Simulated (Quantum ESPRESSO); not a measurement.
# How the atoms sit in KBr

KBr, cubic, space group Fm3̄m (No. 225), a = 6.560 Å. The picture shows the structure after relaxing cell and atoms with PBE with D3(BJ) dispersion in Quantum ESPRESSO.

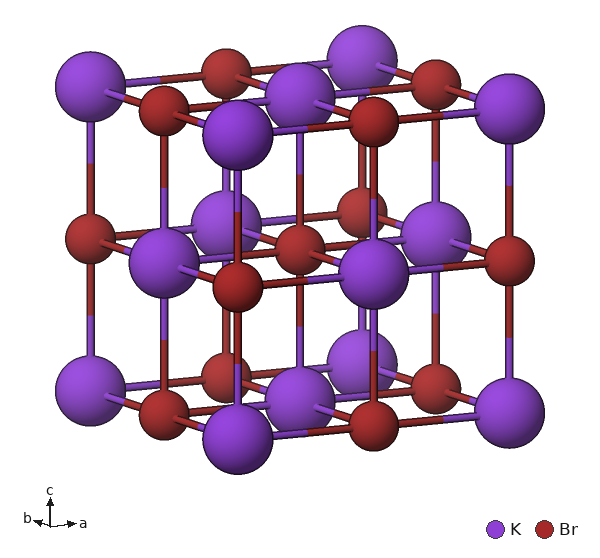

The picture shows more atoms than one cell owns: a corner is shared by eight cells, an edge by four and a face by two. That gives:

```
element        place  drawn  share of each  atoms
      K  at a corner      8            1/8      1
      K    on a face      6            1/2      3
     Br   on an edge     12            1/4      3
     Br       inside      1              1      1
```

So the cell holds 4 K and 4 Br, which is four formula units of KBr.

Its volume is 282.27 Å³ and the atoms in it weigh 476.01 u, so the density is 476.01 × 1.6605 / 282.27 = 2.80 g/cm³.

Run time: 16 s on 8 MPI ranks of Intel Xeon Platinum 8488C (Sapphire Rapids), shared host (Quantum ESPRESSO's pw.x, cell relaxation, PBE+D3(BJ), KBr, 2 atoms, k-mesh 4×4×4, cutoff 612.3 eV).

[This study's Quantum ESPRESSO runs used version 7.5.]
